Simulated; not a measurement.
# What other settings do to the phonons of BaTiO3 (Pm-3m)

Aim: a phonon run on BaTiO3 (Pm-3m) at the usual settings, then tests of other inputs against it.

Program: an electronic-structure code. Level of theory: DFT PBEsol, scalar-relativistic, plane waves, PAW. Results are calculated unless marked as measured.

### Step 1. The starting structure

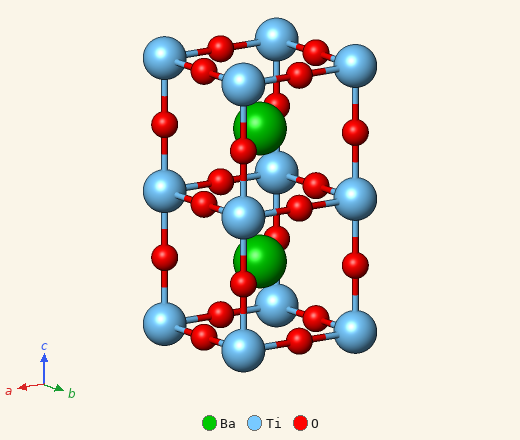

Start, viewed from a free direction; barium green, titanium blue, oxygen red. 1×1×2 cells are drawn. Some periodic images of atoms are drawn too.

### Step 2. Modes at Γ

The cell comes from relaxations at this level that are not shown. The zone centre is the only wavevector solved here; it holds the modes that light can see, as far as symmetry allows. The response to a homogeneous field gives the Born charges and the dielectric tensor, and its change with displacement the Raman tensors.

Contents of input.yaml:

```yaml
crystal:
  lattice:
    - [3.9698861529, 0.0, 0.0]
    - [0.0, 3.9698861529, 0.0]
    - [0.0, 0.0, 3.9698861529]
  atoms:
    - { symbol: Ba, position: [0.5, 0.5, 0.5] }
    - { symbol: Ti, position: [0.0, 0.0, 0.0] }
    - { symbol: O, position: [0.5, 0.0, 0.0] }
    - { symbol: O, position: [0.0, 0.5, 0.0] }
    - { symbol: O, position: [0.0, 0.0, 0.5] }
kpoints:
  mp_grid: { grid: [8, 8, 8] }
hamiltonian:
  xc: pbesol
scf:
  occupations: { method: fixed }
output:
  eigenvalues: true
phonons:
  method: dfpt
  dielectric: true
  rigid_motions: translations
  raman: true
```

Run with:

```bash
dft run input.yaml --threads 4 --pin off --max-ram 7168MiB --backend cpu --events-out ev --progress --plain --runs-dir out
```

Numbers of over 12 decimals in the logs are rounded to 6 here.

The program printed:

```text
Engine: dft, aarch64-unknown-linux-gnu
Pseudopotentials: kind: paw
Pseudopotential: Ba, paw, valence charge 10, recommended cutoff 420 eV (normal), Ba.paw
Pseudopotential: Ti, paw, valence charge 12, recommended cutoff 420 eV (normal), Ti.paw
Pseudopotential: O, paw, valence charge 6, recommended cutoff 420 eV (normal), O.paw
Functional definition: PBEsol
  exchange = pbesol_x
  correlation = pbesol_c
Crystal: 5 atoms, lattice volume = 62.565 Å³
Basis set: ecut = 420 eV, 1237 PW (Γ), exchange–correlation on 54×54×54 points (8 copies of the dense FFT grid, shifted against one another)
Bands: 25, of which v1, the nominal top of the filled ones, is band 20 counted from 1 (19 counted from 0)
Symmetry: 48 space group operations
k-points: 170 of 512 (irreducible under 2 space group operations, time reversal used)
Non-local potential: Ba, projectors of the file, l = 0: 3, l = 1: 2, l = 2: 2, l = 3: 2
Non-local potential: Ti, projectors of the file, l = 0: 3, l = 1: 2, l = 2: 3, l = 3: 1
Non-local potential: O, projectors of the file, l = 0: 2, l = 1: 2, l = 2: 1
PAW form: soft (Blöchl's): semilocal exchange-correlation on the pseudo side does not see the compensation charge
PAW frozen core: Ba, regenerated for the run's functional, and the local potential with it (the file was generated under x = pbe(κ = 0.804, μ = 0.219515), c = pbe(β = 0.066725))
PAW frozen core: Ti, regenerated for the run's functional, and the local potential with it (the file was generated under x = pbe(κ = 0.804, μ = 0.219515), c = pbe(β = 0.066725))
PAW frozen core: O, regenerated for the run's functional, and the local potential with it (the file was generated under x = pbe(κ = 0.804, μ = 0.219515), c = pbe(β = 0.066725))
PAW one-centre angular grid: Ba, 194 points (default); XC on 64 Gauss nodes
PAW one-centre angular grid: Ti, 590 points (default); XC on 64 Gauss nodes
PAW one-centre angular grid: O, 110 points (default); XC on 64 Gauss nodes
Initial density: superposition of atomic densities (neutral atoms: chi_scale 0, normalization atom), corrected by the library's trained network
Initial wavefunctions: pseudopotential atomic-orbital guess
Functional: x = pbesol(κ = 0.804, μ = 0.123457), c = pbesol(β = 0.046)
SCF iter   1: F=—  HF=-10027.496022 eV  |F-HF|=—  |Δ(HF+E_count)|=         —  Δρ=1.69e-2  dr2=1.54e-1  ethr=1.77e-3  ⟨swp⟩=4.4  Hψ=17932  notcnv=0  defer=358
preconditioner: auto → Resta (q_TF=auto, 2.532 Å⁻¹)  ε∞=5.9  [insulator: Δε(μ)=1.625 eV  Ē_g=11.949 eV  n_scr=18 (ndim 8)  ℏωp=26.6 eV  f_vac=0.000  ε∞_Penn≈5.9]
SCF iter   2: F=—  HF=-10027.469962 eV  |F-HF|=—  |Δ(HF+E_count)|=   2.61e-2  Δρ=8.14e-3  dr2=4.05e-2  ethr=3.84e-4  ⟨swp⟩=2.0  Hψ=7709  notcnv=0  defer=389
SCF iter   3: F=—  HF=-10027.462768 eV  |F-HF|=—  |Δ(HF+E_count)|=   7.19e-3  Δρ=1.93e-3  dr2=2.02e-3  ethr=1.01e-4  ⟨swp⟩=2.7  Hψ=6219  notcnv=0  defer=436
SCF iter   4: F=—  HF=-10027.462483 eV  |F-HF|=—  |Δ(HF+E_count)|=   2.85e-4  Δρ=6.33e-4  dr2=1.69e-4  ethr=5.05e-6  ⟨swp⟩=2.1  Hψ=7817  notcnv=0  defer=486
SCF iter   5: F=—  HF=-10027.462517 eV  |F-HF|=—  |Δ(HF+E_count)|=   3.42e-5  Δρ=1.35e-4  dr2=1.26e-5  ethr=4.22e-7  ⟨swp⟩=2.5  Hψ=6853  notcnv=0  defer=491
SCF iter   6: F=—  HF=-10027.462518 eV  |F-HF|=—  |Δ(HF+E_count)|=   8.96e-7  Δρ=4.57e-5  dr2=1.33e-6  ethr=3.16e-8  ⟨swp⟩=2.0  Hψ=6941  notcnv=0  defer=171
SCF iter   7: F=—  HF=-10027.462518 eV  |F-HF|=—  |Δ(HF+E_count)|=   2.05e-7  Δρ=7.47e-6  dr2=3.08e-8  ethr=3.34e-9  ⟨swp⟩=2.1  Hψ=6557  notcnv=0  defer=170
SCF iter   8: F=—  HF=-10027.462518 eV  |F-HF|=—  |Δ(HF+E_count)|=   7.47e-9  Δρ=8.90e-7  dr2=4.95e-10  ethr=7.71e-11  ⟨swp⟩=2.0  Hψ=7057  notcnv=0  defer=170
SCF iter   9: F=-10027.462518 eV  HF=-10027.462518 eV  |F-HF|=3.64e-12  |Δ(HF+E_count)|=  1.71e-10  Δρ=1.43e-7  dr2=1.26e-11  ethr=1.00e-12  ⟨swp⟩=12.5  Hψ=30235  notcnv=0
SCF 1 converged in 9 iterations: F = -10027.462518 eV  dr2 = 1.26e-11
  greatest PAW one-centre occupation: 0.999 electrons in one spin orbital (limit 2), on the Ti atom at site 1 (counted from 0), in its partial waves of l = 0
DFPT response loops at Γ: preconditioner auto → none (the input reference at scf.mixing.eps_inf says where Resta's filter doesn't serve); β = 0.50; Broyden in place of MSR1
── the response to a field inside a basis, on 8×8×8 k-points: an SCF that follows is theirs, and a resumed run solves both again ──
Bands: 21, of which v1, the nominal top of the filled ones, is band 20 counted from 1 (19 counted from 0)
k-points: 20
Initial density: handed on by an earlier stage of this run
Initial wavefunctions: pseudopotential atomic-orbital guess (no wavefunctions were taken with the density)
Eigensolver: Dense (20 Hₖ)
SCF iter   1: F=—  HF=-10027.458643 eV  |F-HF|=—  |Δ(HF+E_count)|=         —  Δρ=4.90e-4  dr2=2.95e-5  ethr=1.00e-1
preconditioner: auto → Resta (q_TF=auto, 2.532 Å⁻¹)  ε∞=7.3  [insulator: Δε(μ)=1.974 eV  Ē_g=10.600 eV  n_scr=18 (ndim 8)  ℏωp=26.6 eV  f_vac=0.000  ε∞_Penn≈7.3]
SCF iter   2: F=—  HF=-10027.458641 eV  |F-HF|=—  |Δ(HF+E_count)|=   1.89e-6  Δρ=2.22e-4  dr2=1.36e-5  ethr=7.36e-8
SCF iter   3: F=—  HF=-10027.458641 eV  |F-HF|=—  |Δ(HF+E_count)|=   1.36e-7  Δρ=1.22e-4  dr2=2.79e-6  ethr=3.39e-8
SCF iter   4: F=—  HF=-10027.458641 eV  |F-HF|=—  |Δ(HF+E_count)|=   4.71e-8  Δρ=2.10e-5  dr2=1.55e-7  ethr=6.97e-9
SCF iter   5: F=—  HF=-10027.458641 eV  |F-HF|=—  |Δ(HF+E_count)|=   1.52e-8  Δρ=3.46e-6  dr2=1.22e-8  ethr=3.88e-10
SCF iter   6: F=—  HF=-10027.458641 eV  |F-HF|=—  |Δ(HF+E_count)|=   2.28e-9  Δρ=8.82e-7  dr2=5.17e-10  ethr=3.04e-11
SCF iter   7: F=-10027.458641 eV  HF=-10027.458641 eV  |F-HF|=1.09e-11  |Δ(HF+E_count)|=  1.82e-11  Δρ=1.73e-7  dr2=2.27e-11  ethr=1.29e-12
SCF 1 converged in 7 iterations: F = -10027.458641 eV  dr2 = 2.27e-11
DFPT response loops at Γ: mixed as the last ones told, above
DFPT response loops at Γ: mixed as the last ones told, above
SCF converged after 9 iterations
Free energy (F): -10027.462518 eV
Harris-Foulkes:  -10027.462518 eV  (|F-HF|=3.64e-12)
Internal energy: -10027.462518 eV  (E = F + TS)
E sigma→0 (E₀):  -10027.462518 eV
Fermi energy:    10.508798 eV
--- Per-component energies (eV) ---
  E_band       = -129.625273
  E_kinetic    = 969.250689
  E_local      = -2060.413132  (includes V_loc(G=0)·N_el)
  E_nonlocal   = 206.952582
  E_hartree    = 804.008039
  E_xc         = -486.768823
  E_vxc        = -543.795360  (∫ρ·V_xc dr)
  E_paw        = -6616.850928  (= ΣΔE_a)
  E_vpaw       = -309.643519  (= ΣTr[D̂ρ^β])
  E_aug_tail   = 0.007472  (compensation charges beyond the density's cutoff)
  E_ewald      = -2844.045097
  E_core_change = 0.396681  (= ΣΔE_core)
  E_smearing   = -0.000000  (= −TS)
  E_closure    = 0.000000  (closes the sum)
  Σ components = -10027.462518   (vs F -10027.462518, Δ=0.00e0)
--- Band table (eV; the first three rows and the last of 170) ---
  k-point 0: bands = [... 16 lower, 9.3388, 10.4315, 10.4315, 10.4315, 12.3251, 12.3251, 12.3251, 14.6886, ... 1 higher]
  k-point 1: bands = [... 16 lower, 9.1999, 10.0238, 10.3104, 10.3104, 12.3452, 12.6612, 12.6612, 14.6903, ... 1 higher]
  k-point 2: bands = [... 16 lower, 8.8989, 9.2940, 10.0853, 10.0853, 12.3947, 13.3406, 13.3406, 14.6931, ... 1 higher]
  k-point 169: bands = [... 16 lower, 8.1774, 10.5088, 10.5088, 10.5088, 14.8902, 14.8902, 14.8902, 17.3726, ... 1 higher]
--- Phonons (Γ-DFPT): 4 representative perturbations + reference, on 170 of 512 k-points (Σ response iterations 13) ---
  k mesh reduced under 2 symmetry operations, with k and −k counted as one. Each operation leaves every solved perturbation unchanged. A smaller set is not considered because the run solves the response to a homogeneous field
  ASR residual: 1.359e-4 → 0.000e0 eV/Å²; symmetrization residual: 2.064e-6 eV/Å²
  ASR residual per site (eV/Å²): 1.64e-5 2.14e-5 1.36e-4 1.36e-4 1.36e-4
  Γ frequencies (cm⁻¹): -187.88 -187.88 -187.88 0.00 0.00 0.00 172.61 172.61 172.61 280.80 280.80 280.80 467.19 467.19 467.19
  ε∞ (high-frequency dielectric tensor):
        6.727121     0.000000     0.000000
        0.000000     6.727121     0.000000
        0.000000     0.000000     6.727121
  softest optical mode at Γ: -187.88 cm⁻¹; the repairs (sum rule, projections) moved no ω² at Γ by more than (1.68 cm⁻¹)²
  Born effective charges Z* (e; rows j = field, columns β = displacement):
    site 0:
         2.77822    0.00000   -0.00000
         0.00000    2.77822    0.00000
        -0.00000    0.00000    2.77822
    site 1:
         7.34149    0.00000   -0.00000
         0.00000    7.34149    0.00000
        -0.00000    0.00000    7.34149
    site 2:
        -5.80473   -0.00000   -0.00000
         0.00000   -2.15749    0.00000
        -0.00000    0.00000   -2.15749
    site 3:
        -2.15749    0.00000    0.00000
         0.00000   -5.80473    0.00000
         0.00000    0.00000   -2.15749
    site 4:
        -2.15749   -0.00000    0.00000
        -0.00000   -2.15749    0.00000
         0.00000    0.00000   -5.80473
  Z* charge neutrality: 2.248e-4 e pre-enforcement
  solved inside a basis spanned on kpoints, on 8×8×8 k-points transformed towards the longest dipole: ε∞ is read to err by 1.9e-2, Z* by 2.4e-2 e (field_mesh: kpoints solves on kpoints); Z* is corrected for what the basis lacks
  Raman tensors (in the event stream and the table raman_tensors.tsv): an entry may err by 1.8e-3 Å², one of the second-order susceptibility by 7.6e-19 pm/V (basis, points and sum rule); their sum over the sites missed zero by 1.221e-20 Å² ahead of its enforcement
  optical modes at Γ without the LO–TO term, one row a degenerate level:
      ω (cm⁻¹)  modes    IR ((D/Å)²/amu)  static Raman (Å⁴/amu)  depolarisation
       -187.88      3           253.1055                 0.0000               —
        172.61      3             6.6931                 0.0000               —
        280.80      3             0.0000                 0.0000               —
        467.19      3             8.0623                 0.0000               —
  optical modes at Γ + LO–TO along q̂ = [1.0000, 0.0000, 0.0000]:
      ω (cm⁻¹)  modes    IR ((D/Å)²/amu)  static Raman (Å⁴/amu)  depolarisation
       -187.88      2           168.7370                 0.0000               —
        166.77      1             0.0661                 0.0000               —
        172.61      2             4.4621                 0.0000               —
        280.80      3             0.0000                 0.0000               —
        449.99      1             3.1482                 0.0000               —
        467.19      2             5.3749                 0.0000               —
        659.48      1            86.0727                 0.0000               —
  optical modes at Γ + LO–TO along q̂ = [0.0000, 1.0000, 0.0000]:
      ω (cm⁻¹)  modes    IR ((D/Å)²/amu)  static Raman (Å⁴/amu)  depolarisation
       -187.88      2           168.7370                 0.0000               —
        166.77      1             0.0661                 0.0000               —
        172.61      2             4.4621                 0.0000               —
        280.80      3             0.0000                 0.0000               —
        449.99      1             3.1482                 0.0000               —
        467.19      2             5.3749                 0.0000               —
        659.48      1            86.0727                 0.0000               —
  optical modes at Γ + LO–TO along q̂ = [0.0000, 0.0000, 1.0000]:
      ω (cm⁻¹)  modes    IR ((D/Å)²/amu)  static Raman (Å⁴/amu)  depolarisation
       -187.88      2           168.7370                 0.0000               —
        166.77      1             0.0661                 0.0000               —
        172.61      2             4.4621                 0.0000               —
        280.80      3             0.0000                 0.0000               —
        449.99      1             3.1482                 0.0000               —
        467.19      2             5.3749                 0.0000               —
        659.48      1            86.0727                 0.0000               —
```

It took 4.2 min on 4 threads of Arm Neoverse N1, shared host; peak memory 1.4 GiB.

Numbers from this step:

```
gap on the k-mesh                                       : 1.816 eV
volume per atom                                         : 12.51 Å³
sum-rule residual before enforcement                    : 1.36e-4 eV/Å²
miss of the charge sum rule                             : 2.25e-4 e
estimated error of the dielectric tensor                : 0.01883
estimated error of the Born charges                     : 0.02384 e
point group                                             : m-3m
highest optical mode at the zone centre (no LO-TO term) : 467.2 cm⁻¹
lowest optical zone-centre mode                         : -187.9 cm⁻¹
mean high-frequency dielectric constant                 : 6.727
largest Born charge (third of the trace)                : 7.341 e
top of the zone-centre spectrum with the field          : 659.5 cm⁻¹
```

Without the LO-TO term. Patterns of degenerate modes are one choice out of their space. The modes at Γ (shares of kinetic energy by element, %) (negative means imaginary):

```
mode  frequency (cm⁻¹)  symmetry  Ba %  Ti %  O %
   1            -187.9       T1u     0    46   54
   2            -187.9       T1u     0    46   54
   3            -187.9       T1u     0    46   54
   4               0.0  acoustic    59    21   21
   5               0.0  acoustic    59    21   21
   6               0.0  acoustic    59    21   21
   7             172.6       T1u    41    31   28
   8             172.6       T1u    41    31   28
   9             172.6       T1u    41    31   28
  10             280.8       T2u     0     0  100
  11             280.8       T2u     0     0  100
  12             280.8       T2u     0     0  100
  13             467.2       T1u     0     3   97
  14             467.2       T1u     0     3   97
  15             467.2       T1u     0     3   97
```

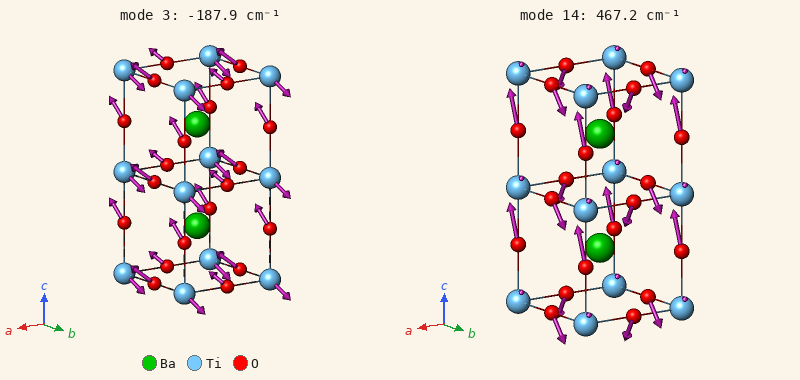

Displacement patterns of modes 3 and 14 at Γ; arrows are exaggerated. 1×1×2 cells are drawn. Some periodic images of atoms are drawn too.

Before it was imposed, the acoustic sum rule was missed by 1.4e-4 eV/Å² and the charge sum rule by 2.2e-4 e. Small misses are needed for a sound result but don't prove that mesh and cutoff are converged. The lowest optical mode is imaginary, 187.9i cm⁻¹, so the energy falls along it.

(Part 1 of 3 ends here.)

[Logs are printed without paths, hosts, clocks, repeated set-up lines and the standing remarks that a program may print on its own settings, such as how far it seeks lower states.]

[Hosts, paths, dates, database ids (printed as entryN), source tags and the programs' standing remarks are cut or masked in the printed files.]
